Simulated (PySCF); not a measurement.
# CHO2 (SMILES [O]C=O): UB3LYP/STO-3G

What is the energy change on altering one bond length of CHO2 at UB3LYP/STO-3G? 

The results are computed with PySCF 2.14.0.

12 further runs of the same task are left out: 3 that didn't finish, 9 set aside as unsound or not needed.

**1. The molecule**

The species is CHO2 (4 atoms), meant as a doublet with charge 0. SMILES: `[O]C=O`. The shape is that of a PBE0-D4/def2-TZVP optimisation.

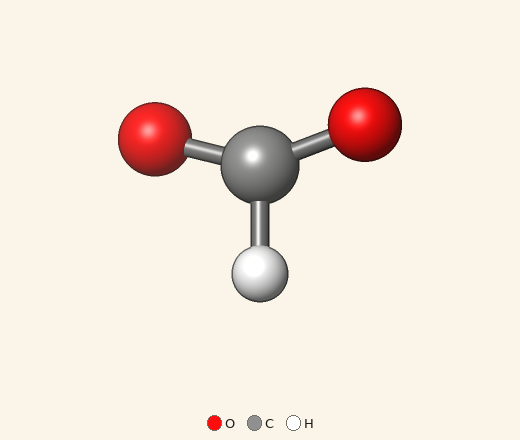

Viewed from a chosen angle; oxygen red, carbon grey, hydrogen white.

**2. A single-point energy at UB3LYP/STO-3G**

File calc.py:

```python
from pyscf import gto, dft

system = gto.M(
    atom='''
O       -1.139100       0.040200       0.481900
C       -0.004500      -0.097700       0.071000
O        1.014500      -0.755200       0.138000
H        0.184800       0.752600      -0.711300
''',
    verbose=4,
    max_memory=1860,
    basis='sto-3g',
    spin=1,
)

calc0 = dft.UKS(system, xc='b3lyp')
calc0.conv_tol = 1e-10
calc0.grids.level = 5
calc0.kernel()
if not calc0.converged:
    calc0 = calc0.newton().run(calc0.mo_coeff, calc0.mo_occ)

e_tot = calc0.e_tot
print('Final energy', e_tot)
```

The run is started by

```
OMP_NUM_THREADS=1 python calc.py
```

Standard output:

```text
PySCF version 2.14.0

[INPUT] num. atoms = 4
[INPUT] num. electrons = 23
[INPUT] charge = 0
[INPUT] spin (= nelec alpha-beta = 2S) = 1
[INPUT] symmetry False subgroup None
[INPUT] Mole.unit = angstrom
[INPUT] Symbol           X                Y                Z      unit          X                Y                Z       unit  Magmom
[INPUT]  1 O     -1.139100000000   0.040200000000   0.481900000000 AA   -2.152587028492   0.075966990208   0.910659019428 Bohr   0.0
[INPUT]  2 C     -0.004500000000  -0.097700000000   0.071000000000 AA   -0.008503767561  -0.184626242370   0.134170554844 Bohr   0.0
[INPUT]  3 O      1.014500000000  -0.755200000000   0.138000000000 AA    1.917127153371  -1.427121169272   0.260782205190 Bohr   0.0
[INPUT]  4 H      0.184800000000   0.752600000000  -0.711300000000 AA    0.349221387820   1.422207881348  -1.344162192403 Bohr   0.0

nuclear repulsion = 63.5390372779591
number of shells = 10
number of NR pGTOs = 48
number of NR cGTOs = 16
basis = sto-3g
ecp = {}

******** <class 'pyscf.dft.uks.UKS'> ********
method = UKS
initial guess = minao
damping factor = 0
level_shift factor = 0
DIIS = <class 'pyscf.scf.diis.CDIIS'>
diis_start_cycle = 1
diis_space = 8
diis_damp = 0
SCF conv_tol = 1e-10
SCF conv_tol_grad = None
SCF max_cycles = 50
direct_scf = True
direct_scf_tol = 1e-13
number electrons alpha = 12  beta = 11
XC library pyscf.dft.libxc version 7.0.0
    S. Lehtola, C. Steigemann, M. J.T. Oliveira, and M. A.L. Marques.,  SoftwareX 7, 1–5 (2018)
XC functionals = b3lyp
    P. J. Stephens, F. J. Devlin, C. F. Chabalowski, and M. J. Frisch.,  J. Phys. Chem. 98, 11623 (1994)
radial grids:
    Treutler-Ahlrichs [JCP 102, 346 (1995); DOI:10.1063/1.469408] (M4) radial grids

becke partition: Becke, JCP 88, 2547 (1988); DOI:10.1063/1.454033
pruning grids: <function nwchem_prune>
grids dens level: 5
symmetrized grids: False
atomic radii adjust function: <function treutler_atomic_radii_adjust>
small_rho_cutoff = 0
Set gradient conv threshold to 1e-05
tot grids = 152480
init E= -187.074925835336
[... the frontier-level lines of each cycle are left out ...]


cycle= 1 E= -186.271393196455  delta_E= 0.804  |g|= 0.545  |ddm|=  2.1
cycle= 2 E= -186.162860544782  delta_E= 0.109  |g|= 0.714  |ddm|= 1.52
cycle= 3 E= -186.461007688751  delta_E= -0.298  |g|= 0.0178  |ddm|= 0.891
cycle= 4 E= -186.461375880955  delta_E= -0.000368  |g|= 0.00603  |ddm|= 0.0575
cycle= 5 E= -186.461331480821  delta_E= 4.44e-05  |g|= 0.012  |ddm|= 0.0201
cycle= 6 E= -186.461410009833  delta_E= -7.85e-05  |g|= 0.00218  |ddm|= 0.0162
cycle= 7 E= -186.461414006916  delta_E= -4e-06  |g|= 0.000216  |ddm|= 0.00418
cycle= 8 E= -186.461414085196  delta_E= -7.83e-08  |g|= 2.08e-05  |ddm|= 0.000668
cycle= 9 E= -186.461414086247  delta_E= -1.05e-09  |g|= 4.93e-06  |ddm|= 8.15e-05
cycle= 10 E= -186.461414086289  delta_E= -4.16e-11  |g|= 2.21e-06  |ddm|= 1.78e-05
Extra cycle  E= -186.461414086257  delta_E= 3.17e-11  |g|= 7.76e-06  |ddm|= 1.06e-05
converged SCF energy = -186.461414086257  <S^2> = 0.75533301  2S+1 = 2.0053259
Final energy -186.4614140862569
```

It took 4.2 s on 1 thread of Arm Neoverse V2, shared host; peak memory 0.19 GiB.

**3. The distorted shape, same level**

File run.py:

```python
from pyscf import gto, dft

molecule = gto.M(
    atom='''
O       -2.973327       1.223717       0.361298
C       -1.838727       1.085817      -0.049602
O        1.014500      -0.755200       0.138000
H       -1.649427       1.936117      -0.831902
''',
    spin=1,
    verbose=4,
    max_memory=1860,
    basis='sto-3g',
)

mf = dft.UKS(molecule)
mf.xc = 'b3lyp'
mf.grids.level = 5
mf.conv_tol = 1e-10
mf.kernel()
if not mf.converged:
    mf = mf.newton().run(mf.mo_coeff, mf.mo_occ)

e_tot = mf.e_tot
print('E = %.10f Eh' % e_tot)
```

The run is started by

```
OMP_NUM_THREADS=1 python run.py
```

Standard output:

```text
PySCF version 2.14.0

[INPUT] num. atoms = 4
[INPUT] num. electrons = 23
[INPUT] charge = 0
[INPUT] spin (= nelec alpha-beta = 2S) = 1
[INPUT] symmetry False subgroup None
[INPUT] Mole.unit = angstrom
[INPUT] Symbol           X                Y                Z      unit          X                Y                Z       unit  Magmom
[INPUT]  1 O     -2.973327000000   1.223717000000   0.361298000000 AA   -5.618773708775   2.312489983974   0.682754269353 Bohr   0.0
[INPUT]  2 C     -1.838727000000   1.085817000000  -0.049602000000 AA   -3.474690447843   2.051896751397  -0.093734195231 Bohr   0.0
[INPUT]  3 O      1.014500000000  -0.755200000000   0.138000000000 AA    1.917127153371  -1.427121169272   0.260782205190 Bohr   0.0
[INPUT]  4 H     -1.649427000000   1.936117000000  -0.831902000000 AA   -3.116965292463   3.658730875115  -1.572066942478 Bohr   0.0

nuclear repulsion = 41.9805809681826
number of shells = 10
number of NR pGTOs = 48
number of NR cGTOs = 16
basis = sto-3g
ecp = {}

******** <class 'pyscf.dft.uks.UKS'> ********
method = UKS
initial guess = minao
damping factor = 0
level_shift factor = 0
DIIS = <class 'pyscf.scf.diis.CDIIS'>
diis_start_cycle = 1
diis_space = 8
diis_damp = 0
SCF conv_tol = 1e-10
SCF conv_tol_grad = None
SCF max_cycles = 50
direct_scf = True
direct_scf_tol = 1e-13
number electrons alpha = 12  beta = 11
XC library pyscf.dft.libxc version 7.0.0
    S. Lehtola, C. Steigemann, M. J.T. Oliveira, and M. A.L. Marques.,  SoftwareX 7, 1–5 (2018)
XC functionals = b3lyp
    P. J. Stephens, F. J. Devlin, C. F. Chabalowski, and M. J. Frisch.,  J. Phys. Chem. 98, 11623 (1994)
radial grids:
    Treutler-Ahlrichs [JCP 102, 346 (1995); DOI:10.1063/1.469408] (M4) radial grids

becke partition: Becke, JCP 88, 2547 (1988); DOI:10.1063/1.454033
pruning grids: <function nwchem_prune>
grids dens level: 5
symmetrized grids: False
atomic radii adjust function: <function treutler_atomic_radii_adjust>
small_rho_cutoff = 0
Set gradient conv threshold to 1e-05
tot grids = 152480
init E= -186.259533380887
[... the frontier-level lines of each cycle are left out ...]


cycle= 1 E= -185.754332370629  delta_E= 0.505  |g|= 0.401  |ddm|= 1.93


cycle= 2 E= -177.618225006277  delta_E= 8.14  |g|= 0.471  |ddm|= 4.29
cycle= 3 E= -183.762125926316  delta_E= -6.14  |g|= 0.906  |ddm|= 4.51
cycle= 4 E= -185.832105493383  delta_E= -2.07  |g|= 0.11  |ddm|= 1.48
cycle= 5 E= -181.474093138417  delta_E= 4.36  |g|= 0.431  |ddm|= 3.22



cycle= 6 E= -185.814243447978  delta_E= -4.34  |g|= 0.128  |ddm|= 2.27
cycle= 7 E= -186.263231335668  delta_E= -0.449  |g|= 0.17  |ddm|= 1.31
cycle= 8 E= -185.96938378662  delta_E= 0.294  |g|= 0.31  |ddm|= 0.855
cycle= 9 E= -186.335981093672  delta_E= -0.367  |g|= 0.0214  |ddm|= 1.37
cycle= 10 E= -186.337599391988  delta_E= -0.00162  |g|= 0.00513  |ddm|= 0.146
cycle= 11 E= -186.337598250841  delta_E= 1.14e-06  |g|= 0.00562  |ddm|= 0.00674
cycle= 12 E= -186.337608328908  delta_E= -1.01e-05  |g|= 0.00422  |ddm|= 0.0023
cycle= 13 E= -186.33762001541  delta_E= -1.17e-05  |g|= 0.00242  |ddm|= 0.00495
cycle= 14 E= -186.337625005344  delta_E= -4.99e-06  |g|= 0.00036  |ddm|= 0.0043
cycle= 15 E= -186.337625353235  delta_E= -3.48e-07  |g|= 7.01e-05  |ddm|= 0.00183
cycle= 16 E= -186.337625414877  delta_E= -6.16e-08  |g|= 6.18e-05  |ddm|= 0.000732
cycle= 17 E= -186.337625495786  delta_E= -8.09e-08  |g|= 5.98e-05  |ddm|= 0.000956
cycle= 18 E= -186.337625515876  delta_E= -2.01e-08  |g|= 5.99e-05  |ddm|= 0.000238
cycle= 19 E= -186.337624976491  delta_E= 5.39e-07  |g|= 5.69e-05  |ddm|= 0.00656
cycle= 20 E= -186.337620338857  delta_E= 4.64e-06  |g|= 2.11e-05  |ddm|= 0.0972
cycle= 21 E= -186.337620155056  delta_E= 1.84e-07  |g|= 2.31e-05  |ddm|= 0.0153
cycle= 22 E= -186.337620118758  delta_E= 3.63e-08  |g|= 7.82e-06  |ddm|= 0.0067
cycle= 23 E= -186.337620108625  delta_E= 1.01e-08  |g|= 2.8e-06  |ddm|= 0.00599
cycle= 24 E= -186.337620108718  delta_E= -9.33e-11  |g|= 2.15e-06  |ddm|= 0.000299
Extra cycle  E= -186.337620108774  delta_E= -5.58e-11  |g|= 2.18e-06  |ddm|= 1.84e-05
converged SCF energy = -186.337620108774  <S^2> = 1.751582  2S+1 = 2.8295455
E = -186.3376201088 Eh
```

Wall time 7.5 s (1 thread of Arm Neoverse V2, shared host); peak memory 0.19 GiB.

**4. Outcome**

At UB3LYP/STO-3G:

| quantity | value |
| --- | --- |
| first shape: total energy | -186.46141 Eh |
| first shape: dipole moment | 1.10 D |
| first shape: HOMO energy (highest over α and β) | -4.69 eV |
| first shape: LUMO energy (lowest over α and β) | -1.93 eV |
| first shape: ⟨S²⟩ | 0.755 |
| distorted shape: total energy | -186.33762 Eh |
| distorted shape: dipole moment | 0.85 D |
| distorted shape: HOMO energy (highest over α and β) | -3.37 eV |
| distorted shape: LUMO energy (lowest over α and β) | 0.38 eV |
| distorted shape: ⟨S²⟩ | 1.752 |
| energy change with the C2–O3 bond stretched from 1.215 to 3.401 Å | 3.369 eV |

In words: With the C2–O3 bond stretched from 1.215 to 3.401 Å the energy rises by 3.37 eV (325 kJ/mol). The first shape isn't relaxed at this level, so the change isn't measured from a minimum. The minimal basis adds a large error of its own. ⟨S²⟩ (distorted shape) is 1.75 where a pure doublet has 0.75: the reference is spin-contaminated. Mulliken charges (distorted shape) run from -0.12 on O1 to +0.07 on H4.
